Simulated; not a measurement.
**Run report: TiAl, single-point calculation**

System: TiAl (P4/mmm, 2 atoms in the cell).
Method: DFT PBEsol, scalar-relativistic, plane waves, PAW, no spin polarisation.

The structure derives from an entry of the Crystallography Open Database.

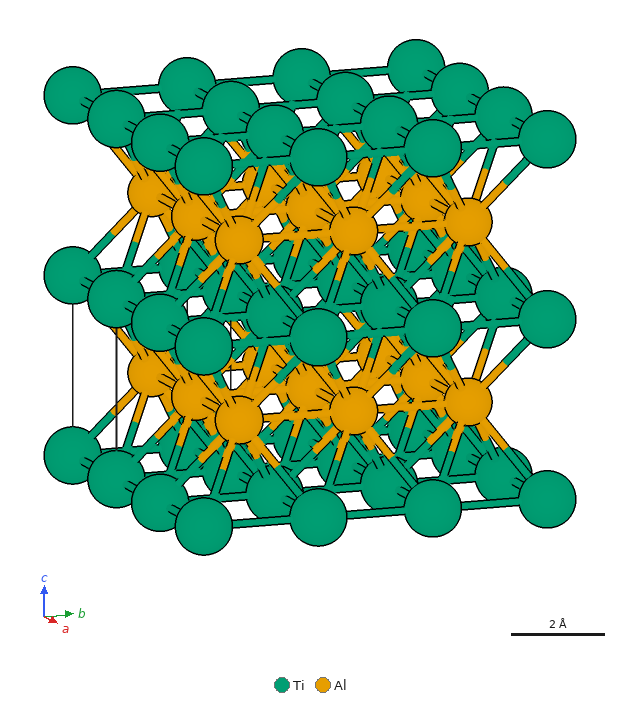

Fig. 1: The structure (ball-and-stick view of the cell of the calculation, repeated 3 × 3 × 2, seen slightly off an axis). Near neighbours in the crystal (not all of them lie inside the picture): Ti has 8 Al at 2.74 Å and 4 Ti at 2.66 Å; Al has 4 Al at 2.66 Å and 8 Ti at 2.74 Å.

### Summary

| quantity | value |
| --- | --- |
| outcome | converged |
| space group (tolerance 0.01 Å) | P4/mmm (123) |
| electrons treated | 15 |
| free energy | −2999.1000 eV |
| Fermi energy | 12.861 eV |
| gap on the k-point mesh | none (metallic) |
| pressure | 17.23 GPa |
| largest force (length of the vector) | under 0.001 eV/Å |
| hardware | 1 thread of Intel Xeon (Granite Rapids), 32 GiB of memory available, shared host |
| wall time | 4.3 s |
| peak memory | 0.44 GiB |

The cell is under a pressure of 17.2 GPa at this level, so it is not at its equilibrium volume.

### The input
```yaml
crystal:
  lattice:
    - [2.6553, 0.0, 0.0]
    - [0.0, 2.6553, 0.0]
    - [0.0, 0.0, 3.9882]
  atoms:
    - { symbol: Ti, position: [0.0, 0.0, 0.0] }
    - { symbol: Al, position: [0.5, 0.5, 0.5] }
basis:
  ecutwfc: 520.0
kpoints:
  mp_grid: { grid: [16, 16, 12] }
hamiltonian:
  xc: pbesol
scf:
  occupations: { method: gaussian, width: 0.15 }
output:
  forces: true
  stress: true
  eigenvalues: true
  write_density: true
  write_potential: true
  elf: true
  volumetric_format: npy
```

Launch command:
```bash
dft run input.yaml --threads 1 --pin off --max-ram 2048MiB --backend cpu --events-out ev --progress --plain --runs-dir out
```

### Output
```
Engine: dft, x86_64-unknown-linux-gnu
Pseudopotentials: kind: paw
Pseudopotential: Ti, paw, valence charge 12, recommended cutoff 420 eV (normal), Ti.paw
Pseudopotential: Al, paw, valence charge 3, recommended cutoff 420 eV (normal), Al.paw
Functional definition: PBEsol
  exchange = pbesol_x
  correlation = pbesol_c
Crystal: 2 atoms, lattice volume = 28.119 Å³
Basis set: ecut = 520 eV, 755 PW (Γ), exchange–correlation on 40×40×60 points (8 copies of the dense FFT grid, shifted against one another)
Bands: 12, of which v1, the nominal top of the filled ones, is band 8 counted from 1 (7 counted from 0)
Symmetry: 16 space group operations
Space group: P4/mmm (ITA 123), of the structure as read, at distance tolerance 3.0e-5 Å
k-points: 315 of 3072
Non-local potential: Ti, projectors of the file, l = 0: 3, l = 1: 2, l = 2: 3, l = 3: 1
Non-local potential: Al, projectors of the file, l = 0: 2, l = 1: 2, l = 2: 1
PAW form: soft (Blöchl's): semilocal exchange-correlation on the pseudo side does not see the compensation charge
PAW frozen core: Ti, regenerated for the run's functional, and the local potential with it (the file was generated under x = pbe(κ = 0.804, μ = 0.2195149727645171), c = pbe(β = 0.06672455060314922))
PAW frozen core: Al, regenerated for the run's functional, and the local potential with it (the file was generated under x = pbe(κ = 0.804, μ = 0.2195149727645171), c = pbe(β = 0.06672455060314922))
PAW one-centre angular grid: Ti, 590 points (default); XC on 64 Gauss nodes
PAW one-centre angular grid: Al, 110 points (default); XC on 64 Gauss nodes
Initial density: superposition of atomic densities (neutral atoms: chi_scale 0, normalization atom), corrected by the library's trained network
Initial wavefunctions: pseudopotential atomic-orbital guess
Functional: x = pbesol(κ = 0.804, μ = 0.12345679012345678), c = pbesol(β = 0.046)
SCF iter   1: F=—  HF=-2999.103244 eV  |F-HF|=—  |Δ(HF+E_count)|=         —  Δρ=5.91e-3  dr2=1.00e-2  ethr=1.77e-3  ⟨swp⟩=4.9  Hψ=18898  notcnv=0
preconditioner: auto → none  [metal: Δε(μ)=0.004 eV  Ē_g=5.961 eV  σ=0.150 eV  W_gap=0.02  n_scr=6 (ndim 8)  ℏωp=18.5 eV  f_vac=0.000  D(μ)=1.66/eV (n_scr^D=16)  sad-step TF]
SCF iter   2: F=—  HF=-2999.101231 eV  |F-HF|=—  |Δ(HF+E_count)|=   2.01e-3  Δρ=3.27e-3  dr2=5.21e-3  ethr=6.68e-5  ⟨swp⟩=1.0  Hψ=6300  notcnv=0
SCF iter   3: F=—  HF=-2999.100048 eV  |F-HF|=—  |Δ(HF+E_count)|=   1.18e-3  Δρ=5.21e-4  dr2=8.45e-5  ethr=3.47e-5  ⟨swp⟩=2.4  Hψ=4723  notcnv=0
SCF iter   4: F=—  HF=-2999.099987 eV  |F-HF|=—  |Δ(HF+E_count)|=   6.08e-5  Δρ=1.18e-4  dr2=4.93e-6  ethr=5.63e-7  ⟨swp⟩=2.0  Hψ=4862  notcnv=0
SCF iter   5: F=—  HF=-2999.099986 eV  |F-HF|=—  |Δ(HF+E_count)|=   4.00e-7  Δρ=2.10e-5  dr2=1.09e-7  ethr=3.29e-8  ⟨swp⟩=1.4  Hψ=3961  notcnv=0
SCF iter   6: F=-2999.099986 eV  HF=-2999.099986 eV  |F-HF|=2.86e-11  |Δ(HF+E_count)|=   1.99e-8  Δρ=1.66e-6  dr2=4.13e-10  ethr=6.67e-10  ⟨swp⟩=7.2  Hψ=17587  notcnv=0
the search or the solves at the SCF's close seem to have found levels that the self-consistency loop had missed (the run counts 2). By its estimate they hold under 1e-12 electrons; where the run keeps them, the occupations were computed again with them
SCF 1 converged in 6 iterations: F = -2999.099986 eV  dr2 = 4.13e-10
  greatest PAW one-centre occupation: 0.999 electrons in one spin orbital (limit 2), on the Ti atom at site 0 (counted from 0), in its partial waves of l = 0
SCF converged after 6 iterations
Free energy (F): -2999.099986 eV
Harris-Foulkes:  -2999.099986 eV  (|F-HF|=2.86e-11)
Internal energy: -2999.081106 eV  (E = F + TS)
E sigma→0 (E₀):  -2999.090546 eV
Entropy (-TS):   -0.018881 eV (-9.440 meV/atom)
Fermi energy:    12.860582 eV
--- Per-component energies (eV) ---
  E_band       = -133.979936
  E_kinetic    = 302.803515
  E_local      = -1021.147808  (includes V_loc(G=0)·N_el)
  E_nonlocal   = 21.451929
  E_hartree    = 446.745300
  E_xc         = -138.952217
  E_vxc        = -154.372992  (∫ρ·V_xc dr)
  E_paw        = -1478.813713  (= ΣΔE_a)
  E_vpaw       = -176.204970  (= ΣTr[D̂ρ^β])
  E_aug_tail   = 0.000052  (compensation charges beyond the density's cutoff)
  E_ewald      = -1131.326687
  E_core_change = 0.158523  (= ΣΔE_core)
  E_smearing   = -0.018881  (= −TS)
  E_closure    = 0.000000  (closes the sum)
  Σ components = -2999.099986   (vs F -2999.099986, Δ=0.00e0)
--- Forces (eV/Å), atoms counted from 1 ---
  atom   1  Ti    -0.00000000     0.00000000     0.00000000
  atom   2  Al     0.00000000     0.00000000     0.00000000
  max |Σ_I F_I| component: 7.27e-31 eV/Å
--- Stress (GPa, compression-positive) ---
       18.550358       0.000000       0.000000
        0.000000      18.550358       0.000000
        0.000000       0.000000      14.593343
  P = ⅓ Tr σ = 17.2314 GPa (172.314 kbar)
--- Band table (eV; the first three rows and the last of 315) ---
  k-point 0: bands = ["-43.1785", "-19.7051", "-19.0862", "-19.0862", "3.1358", "10.5914", "11.7921", "12.2559", "15.5306", "15.5306", "16.9441", "19.6685"]
  k-point 1: bands = ["-43.1784", "-19.7070", "-19.0862", "-19.0862", "3.2048", "10.3113", "11.8027", "12.4000", "15.5063", "15.5063", "16.9450", "19.8444"]
  k-point 2: bands = ["-43.1782", "-19.7122", "-19.0861", "-19.0861", "3.4068", "9.6720", "11.8319", "12.6677", "15.4416", "15.4416", "16.9472", "20.3184"]
  k-point 314: bands = ["-42.9428", "-19.7979", "-19.7979", "-19.5074", "9.8331", "10.3855", "10.3855", "15.3580", "15.5681", "15.6753", "17.8341", "17.8341"]
```

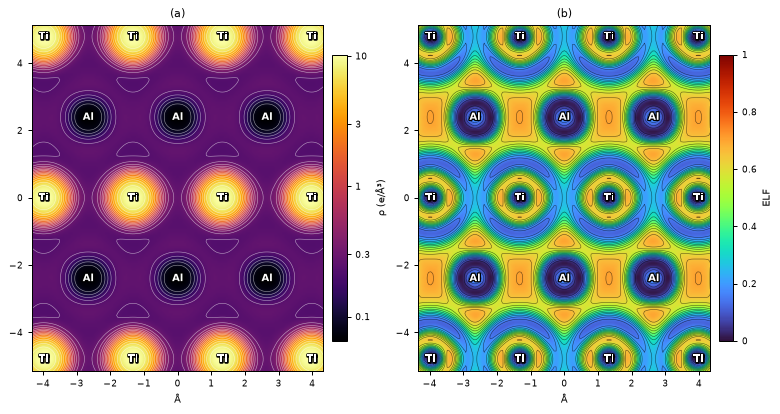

Fig. 2: (a) valence pseudo-density; (b) electron localisation function on the (101) plane of the conventional cell. The plane passes through Ti and Al nuclei. Al–Al (2.66 Å): the density is about 0.26 e/Å³ at the midpoint; the ELF peaks at about 0.70 between the atoms. Ti–Ti (2.66 Å): ρ at the midpoint is about 0.28 e/Å³; the ELF is about 0.25 at the midpoint; no shared electron pair. Ti–Al (2.74 Å): ρ is about 0.24 e/Å³ halfway; the ELF is about 0.35 at the midpoint (nearly free electrons, as in a simple metal). Away from the nuclei the density in this plane falls to 0.22 e/Å³ at its lowest. The strong features right at Ti lie inside the PAW spheres (semicore, d or f shells) and say nothing about bonding. In a PAW calculation such maps are meaningful between the atoms, not at the nuclei.

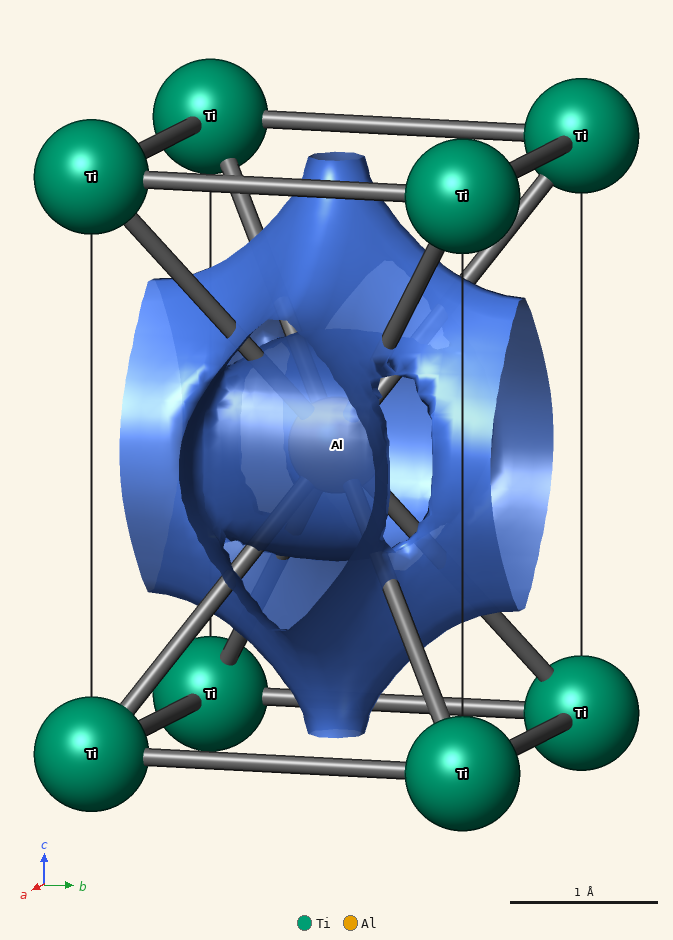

Fig. 3: Isosurface of the ELF at 0.55 (blue), seen slightly off an axis. Only the valence region is drawn (cores and ρ < 0.01 e/Å³ removed). Sticks mark near contacts. The outline is the cell set on symmetry axes. Profiles from the grid: Al–Al (2.66 Å): the ELF peaks at about 0.70 between the atoms. Ti–Ti (2.66 Å): the ELF is about 0.25 at the midpoint (no localised pair between them).

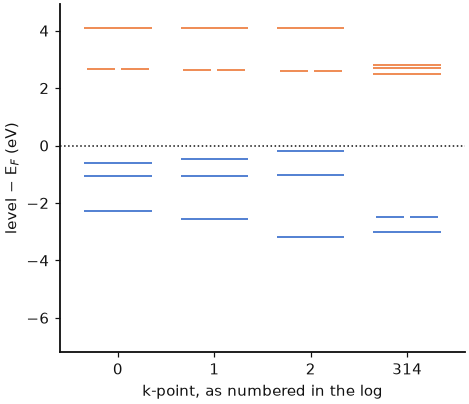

Fig. 4: Kohn–Sham levels near the Fermi level (dotted) at the few k-points that the log prints; levels within 0.02 eV of each other stand side by side. The system is metallic on the full mesh.
